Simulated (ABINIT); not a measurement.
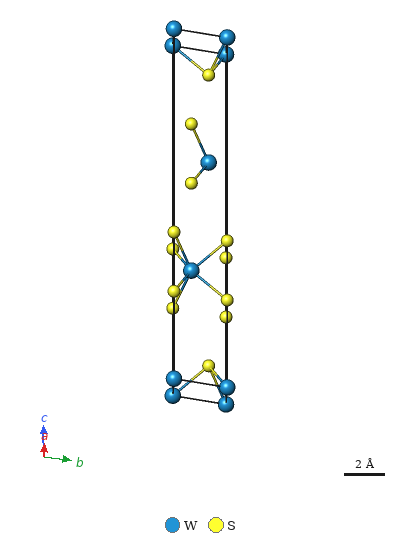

Fig. 1: The structure (ball-and-stick view of the cell 3 times as large as that of the calculation, set on its symmetry axes, seen at an oblique angle). An atom can appear more than once, as a periodic image. Near neighbours in the periodic cell (some may lie outside the picture): W has 6 S at 2.39 to 2.42 Å; S has 3 W at 2.39 to 2.42 Å.

# WS2: rpa calculation (part 1 of 4)

The run: rpa calculation of WS2 (3 atoms in the cell). Method and program: Kohn-Sham DFT of a periodic cell, LDA, PseudoDojo NC SR LDA v0.4.1 standard, RPA, no spin polarisation (ABINIT 10.8.3).

The structure derives from an entry of the Crystallography Open Database.

## Input file
```
ndtset 5

pp_dirpath "./"
pseudos "W.upf, S.upf"

acell 3*1.0
rprim
     2.9838775508     1.7227425073    11.6470120147
    -2.9838775508     1.7227425073    11.6470120147
     0.0000000000    -3.4454850143    11.6470120147
ntypat 2
znucl 74 16
natom 3
typat 1 2 2
xred
            0.0            0.0            0.0
   0.5810000000   0.5810000000   0.5810000000
   0.7503000000   0.7503000000   0.7503000000

ecut 30.0

kptopt 1
ngkpt 4 4 4
nshiftk 1
shiftk 0.0 0.0 0.0
istwfk *1

ixc 7

occopt 1

nstep 80
diemac 6.0

iomode 3
prteig 0
prtebands 0

nband1 13
tolvrs1 1.0e-12
prtden1 1
prtwf1 0

iscf2 -2
getden2 1
nband2 231
nbdbuf2 20
tolwfr2 1.0e-12
nstep2 120
prtden2 0

optdriver3 3
getwfk3 2
nband3 98
ecuteps3 6.0
ecutwfn3 20.0
inclvkb3 2
gwcalctyp3 1
gwrpacorr3 1
nfreqim3 12

optdriver4 3
getwfk4 2
nband4 150
ecuteps4 8.0
ecutwfn4 20.0
inclvkb4 2
gwcalctyp4 1
gwrpacorr4 1
nfreqim4 12

optdriver5 3
getwfk5 2
nband5 211
ecuteps5 10.0
ecutwfn5 20.0
inclvkb5 2
gwcalctyp5 1
gwrpacorr5 1
nfreqim5 12
```

Launched with:
```bash
mpirun --bind-to none -np 4 abinit run.abi > log 2>&1
```

## What the program printed
```
.Version 10.8.3 of ABINIT
 DATASET    1 : space group R3 m (#160); Bravais hR (rhombohedral)
================================================================================
 Values of the parameters that define the memory need for DATASET  1.
     intxc =       0    ionmov =       0      iscf =       7    lmnmax =       8
     lnmax =       8     mgfft =      60  mpssoang =       4    mqgrid =    3001
     natom =       3  nloc_mem =       1    nspden =       1   nspinor =       1
    nsppol =       1      nsym =       6    n1xccc =    2501    ntypat =       2
    occopt =       1   xclevel =       1
       mpw =        2866          nfft =      216000          nkpt =          13
================================================================================
================================================================================

 DATASET    2 : space group R3 m (#160); Bravais hR (rhombohedral)
================================================================================
 Values of the parameters that define the memory need for DATASET  2.
     intxc =       0    ionmov =       0      iscf =      -2    lmnmax =       8
     lnmax =       8     mgfft =      60  mpssoang =       4    mqgrid =    3001
     natom =       3  nloc_mem =       1    nspden =       1   nspinor =       1
    nsppol =       1      nsym =       6    n1xccc =    2501    ntypat =       2
    occopt =       1   xclevel =       1
       mpw =        2866          nfft =      216000          nkpt =          13
================================================================================
================================================================================

 DATASET    3 : space group R3 m (#160); Bravais hR (rhombohedral)
================================================================================
 Values of the parameters that define the memory need for DATASET  3.
     intxc =       0    ionmov =       0      iscf =       7    lmnmax =       8
     lnmax =       8     mgfft =      50  mpssoang =       4    mqgrid =    3001
     natom =       3  nloc_mem =       1    nspden =       1   nspinor =       1
    nsppol =       1      nsym =       6    n1xccc =    2501    ntypat =       2
    occopt =       1   xclevel =       1
       mpw =        1550          nfft =      125000          nkpt =          13
================================================================================
================================================================================

 DATASET    4 : space group R3 m (#160); Bravais hR (rhombohedral)
================================================================================
 Values of the parameters that define the memory need for DATASET  4.
     intxc =       0    ionmov =       0      iscf =       7    lmnmax =       8
     lnmax =       8     mgfft =      50  mpssoang =       4    mqgrid =    3001
     natom =       3  nloc_mem =       1    nspden =       1   nspinor =       1
    nsppol =       1      nsym =       6    n1xccc =    2501    ntypat =       2
    occopt =       1   xclevel =       1
       mpw =        1550          nfft =      125000          nkpt =          13
================================================================================
================================================================================

 DATASET    5 : space group R3 m (#160); Bravais hR (rhombohedral)
================================================================================
 Values of the parameters that define the memory need for DATASET  5.
     intxc =       0    ionmov =       0      iscf =       7    lmnmax =       8
     lnmax =       8     mgfft =      50  mpssoang =       4    mqgrid =    3001
     natom =       3  nloc_mem =       1    nspden =       1   nspinor =       1
    nsppol =       1      nsym =       6    n1xccc =    2501    ntypat =       2
    occopt =       1   xclevel =       1
       mpw =        1550          nfft =      125000          nkpt =          13
================================================================================
================================================================================

--------------------------------------------------------------------------------
------------- Echo of variables that govern the present computation ------------
--------------------------------------------------------------------------------
 -outvars: echo values of preprocessed input variables --------
            acell      1.0000000000E+00  1.0000000000E+00  1.0000000000E+00 Bohr
              amu      1.83850000E+02  3.20660000E+01
           diemac      6.00000000E+00
             ecut1     3.00000000E+01 Hartree
             ecut2     3.00000000E+01 Hartree
             ecut3     2.00000000E+01 Hartree
             ecut4     2.00000000E+01 Hartree
             ecut5     2.00000000E+01 Hartree
          ecuteps1     0.00000000E+00 Hartree
          ecuteps2     0.00000000E+00 Hartree
          ecuteps3     6.00000000E+00 Hartree
          ecuteps4     8.00000000E+00 Hartree
          ecuteps5     1.00000000E+01 Hartree
          ecutwfn1     0.00000000E+00 Hartree
          ecutwfn2     0.00000000E+00 Hartree
          ecutwfn3     2.00000000E+01 Hartree
          ecutwfn4     2.00000000E+01 Hartree
          ecutwfn5     2.00000000E+01 Hartree
           getden1          0
           getden2          1
           getden3          0
           getden4          0
           getden5          0
           getwfk1          0
           getwfk2          0
           getwfk3          2
           getwfk4          2
           getwfk5          2
        gwcalctyp1          0
        gwcalctyp2          0
        gwcalctyp3          1
        gwcalctyp4          1
        gwcalctyp5          1
        gwrpacorr1          0
        gwrpacorr2          0
        gwrpacorr3          1
        gwrpacorr4          1
        gwrpacorr5          1
             iscf1          7
             iscf2         -2
             iscf3          7
             iscf4          7
             iscf5          7
              ixc           7
           jdtset        1    2    3    4    5
         kptrlatt        4    0    0      0    4    0      0    0    4
          kptrlen      2.38710204E+01
            natom           3
            nband1         13
            nband2        231
            nband3         98
            nband4        150
            nband5        211
           nbdbuf1          0
           nbdbuf2         20
           nbdbuf3          0
           nbdbuf4          0
           nbdbuf5          0
           ndtset           5
          nfreqim1         -1
          nfreqim2         -1
          nfreqim3         12
          nfreqim4         12
          nfreqim5         12
            ngfft1         60      60      60
            ngfft2         60      60      60
            ngfft3         50      50      50
            ngfft4         50      50      50
            ngfft5         50      50      50
             nkpt          13
           npweps1          0
           npweps2          0
           npweps3        265
           npweps4        399
           npweps5        551
            nstep1         80
            nstep2        120
            nstep3         80
            nstep4         80
            nstep5         80
             nsym           6
           ntypat           2
        optdriver1          0
        optdriver2          0
        optdriver3          3
        optdriver4          3
        optdriver5          3
           prtden1          1
           prtden2          0
           prtden3          1
           prtden4          1
           prtden5          1
        prtebands           0
           prteig           0
            prtwf1          0
            prtwf2          1
            prtwf3          1
            prtwf4          1
            prtwf5          1
            rprim      2.9838775508E+00  1.7227425073E+00  1.1647012015E+01
                      -2.9838775508E+00  1.7227425073E+00  1.1647012015E+01
                       0.0000000000E+00 -3.4454850143E+00  1.1647012015E+01
          spgroup         160
           tolvrs1     1.00000000E-12
           tolvrs2     0.00000000E+00
           tolvrs3     0.00000000E+00
           tolvrs4     0.00000000E+00
           tolvrs5     0.00000000E+00
           tolwfr1     0.00000000E+00
           tolwfr2     1.00000000E-12
           tolwfr3     0.00000000E+00
           tolwfr4     0.00000000E+00
           tolwfr5     0.00000000E+00
            typat      1  2  2
           xangst      0.0000000000E+00  0.0000000000E+00  0.0000000000E+00
                      -2.0166039631E-18  9.2235842316E-11  1.0742689993E+01
                      -9.6773893113E-17  1.1911257354E-10  1.3873046990E+01
            xcart      0.0000000000E+00  0.0000000000E+00  0.0000000000E+00
                      -3.8108291946E-18  1.7430048097E-10  2.0300741942E+01
                      -1.8287615412E-16  2.2509014214E-10  2.6216259344E+01
             xred      0.0000000000E+00  0.0000000000E+00  0.0000000000E+00
                       5.8100000000E-01  5.8100000000E-01  5.8100000000E-01
                       7.5030000000E-01  7.5030000000E-01  7.5030000000E-01
            znucl       74.00000   16.00000

================================================================================

 chkinp: Checking input parameters for consistency, jdtset=   1.

 chkinp: Checking input parameters for consistency, jdtset=   2.

 chkinp: Checking input parameters for consistency, jdtset=   3.

 chkinp: Checking input parameters for consistency, jdtset=   4.

 chkinp: Checking input parameters for consistency, jdtset=   5.

================================================================================
== DATASET  1 ==================================================================

--- !DatasetInfo
iteration_state: {dtset: 1, }
dimensions: {natom: 3, nkpt: 13, mband: 13, nsppol: 1, nspinor: 1, nspden: 1, mpw: 2866, }
cutoff_energies: {ecut:  30.0, pawecutdg:  -1.0, }
electrons: {nelect:   2.60000000E+01, charge:   0.00000000E+00, occopt:   1.00000000E+00, tsmear:   1.00000000E-02, }
meta: {optdriver: 0, ionmov: 0, optcell: 0, iscf: 7, paral_kgb: 0, }
...

 Exchange-correlation functional for the present dataset will be:
  LDA: Perdew-Wang 92 LSD fit to Ceperley-Alder data - ixc=7
  J.P.Perdew and Y.Wang, PRB 45, 13244 (1992)

 Real(R)+Recip(G) space primitive vectors, cartesian coordinates (Bohr,Bohr^-1):
 R(1)=  2.9838776  1.7227425 11.6470120  G(1)=  0.1675672  0.0967450  0.0286196
 R(2)= -2.9838776  1.7227425 11.6470120  G(2)= -0.1675672  0.0967450  0.0286196
 R(3)=  0.0000000 -3.4454850 11.6470120  G(3)=  0.0000000 -0.1934899  0.0286196
 Unit cell volume ucvol=  3.5922549E+02 bohr^3
 Angles (23,13,12)=  2.84426739E+01  2.84426739E+01  2.84426739E+01 degrees

 getcut: wavevector=  0.0000  0.0000  0.0000  ngfft=  60  60  60
         ecut(hartree)=     30.000   => boxcut(ratio)=   2.00448

--- Pseudopotential description ------------------------------------------------
- pspini: atom type   1  psp file is ./W.upf
  74.00000  14.00000  180309                  znucl, zion, pspdat
12 -1012 3 -1 1380                            pspcod,pspxc,lmax,lloc,mmax
     nproj     2     2     2     2

- pspini: atom type   2  psp file is ./S.upf
  16.00000   6.00000  180309                  znucl, zion, pspdat
12 -1012 2 -1 1132                            pspcod,pspxc,lmax,lloc,mmax
     nproj     2     2     2     0

   7.42794390E+02                                ecore*ucvol(ha*bohr**3)
--------------------------------------------------------------------------------

================================================================================

--- !BeginCycle
iteration_state: {dtset: 1, }
solver: {iscf: 7, nstep: 80, nline: 4, wfoptalg: 0, }
tolerances: {tolvrs: 1.00E-12, }
...

     iter   Etot(hartree)      deltaE(h)  residm     vres2
 ETOT  1  -98.016989579372    -9.802E+01 7.162E-02 4.524E+02
 ETOT  2  -97.962851615880     5.414E-02 1.406E-03 6.053E+03
 ETOT  3  -98.135340379347    -1.725E-01 5.639E-04 2.289E+02
 ETOT  4  -98.143873142463    -8.533E-03 6.521E-05 2.354E+01
 ETOT  5  -98.144360361448    -4.872E-04 7.593E-06 1.705E+00
 ETOT  6  -98.144396676069    -3.631E-05 5.020E-07 1.718E-01
 ETOT  7  -98.144401224134    -4.548E-06 1.375E-07 1.787E-02
 ETOT  8  -98.144401686788    -4.627E-07 8.335E-09 4.505E-04
 ETOT  9  -98.144401699151    -1.236E-08 1.603E-09 1.427E-05
 ETOT 10  -98.144401699830    -6.789E-10 1.090E-10 2.975E-06
 ETOT 11  -98.144401700008    -1.779E-10 1.725E-11 2.242E-07
 ETOT 12  -98.144401700019    -1.063E-11 2.373E-12 1.300E-08
 ETOT 13  -98.144401700017     1.293E-12 3.726E-13 2.637E-09
 ETOT 14  -98.144401700017     2.984E-13 4.233E-14 3.680E-10
 ETOT 15  -98.144401700019    -1.364E-12 5.218E-15 5.681E-12
 ETOT 16  -98.144401700023    -4.192E-12 8.556E-16 9.355E-14

 At SCF step   16       vres2   =  9.35E-14 < tolvrs=  1.00E-12 =>converged.

 Cartesian components of stress tensor (hartree/bohr^3)
  sigma(1 1)=  1.56116713E-04  sigma(3 2)= -5.07611785E-14
  sigma(2 2)=  1.56116713E-04  sigma(3 1)=  0.00000000E+00
  sigma(3 3)=  1.44752699E-04  sigma(2 1)=  0.00000000E+00

--- !ResultsGS
iteration_state: {dtset: 1, }
comment   : Summary of ground state results
lattice_vectors:
- [  2.9838776,   1.7227425,  11.6470120, ]
- [ -2.9838776,   1.7227425,  11.6470120, ]
- [  0.0000000,  -3.4454850,  11.6470120, ]
lattice_lengths: [  12.14596,   12.14596,   12.14596, ]
lattice_angles: [ 28.443,  28.443,  28.443, ] # degrees, (23, 13, 12)
lattice_volume:   3.5922549E+02
convergence: {deltae: -4.192E-12, res2:  9.355E-14, residm:  8.556E-16, diffor: null, }
etotal    :  -9.81444017E+01
entropy   :   0.00000000E+00
fermie    :   3.42623405E-01
cartesian_stress_tensor: # hartree/bohr^3
- [  1.56116713E-04,   0.00000000E+00,   0.00000000E+00, ]
- [  0.00000000E+00,   1.56116713E-04,  -5.07611785E-14, ]
- [  0.00000000E+00,  -5.07611785E-14,   1.44752699E-04, ]
pressure_GPa:  -4.4817E+00
xred      :
- [  0.0000E+00,   0.0000E+00,   0.0000E+00,  W]
- [  5.8100E-01,   5.8100E-01,   5.8100E-01,  S]
- [  7.5030E-01,   7.5030E-01,   7.5030E-01,  S]
cartesian_forces: # hartree/bohr
- [  7.74936941E-19,  -2.84068865E-18,  -1.11123539E-02, ]
- [ -1.33624038E-18,   1.32918057E-18,   1.26539869E-02, ]
- [  5.61303443E-19,   1.51150808E-18,  -1.54163300E-03, ]
force_length_stats: {min:   1.54163300E-03, max:   1.26539869E-02, mean:   8.43599124E-03, }
...

 Integrated electronic density in atomic spheres:
 ------------------------------------------------
 Atom  Sphere_radius  Integrated_density
    1        2.00000         10.18717374
    2        2.00000          3.94260662
    3        2.00000          3.96635808
================================================================================

 ----iterations are completed or convergence reached----

 Mean square residual over all n,k,spin=   10.094E-18; max=  85.565E-17
 reduced coordinates (array xred) for    3 atoms
       0.000000000000      0.000000000000      0.000000000000
       0.581000000000      0.581000000000      0.581000000000
       0.750300000000      0.750300000000      0.750300000000
 rms dE/dt=  1.1372E-01; max dE/dt=  1.2943E-01; dE/dt below (all hartree)
    1       0.129425719356      0.129425719356      0.129425719356
    2      -0.147381136443     -0.147381136443     -0.147381136443
    3       0.017955418561      0.017955418561      0.017955418561

 cartesian coordinates (angstrom) at end:
    1      0.00000000000000     0.00000000000000     0.00000000000000
    2     -0.00000000000000     0.00000000009224    10.74268999264117
    3     -0.00000000000000     0.00000000011911    13.87304699049685

 cartesian forces (hartree/bohr) at end:
    1      0.00000000000000    -0.00000000000000    -0.01111235385529
    2     -0.00000000000000     0.00000000000000     0.01265398685501
    3      0.00000000000000     0.00000000000000    -0.00154163299971
 frms,max,avg= 5.6370247E-03 1.2653987E-02   0.000E+00  0.000E+00 -4.220E-11 h/b
```
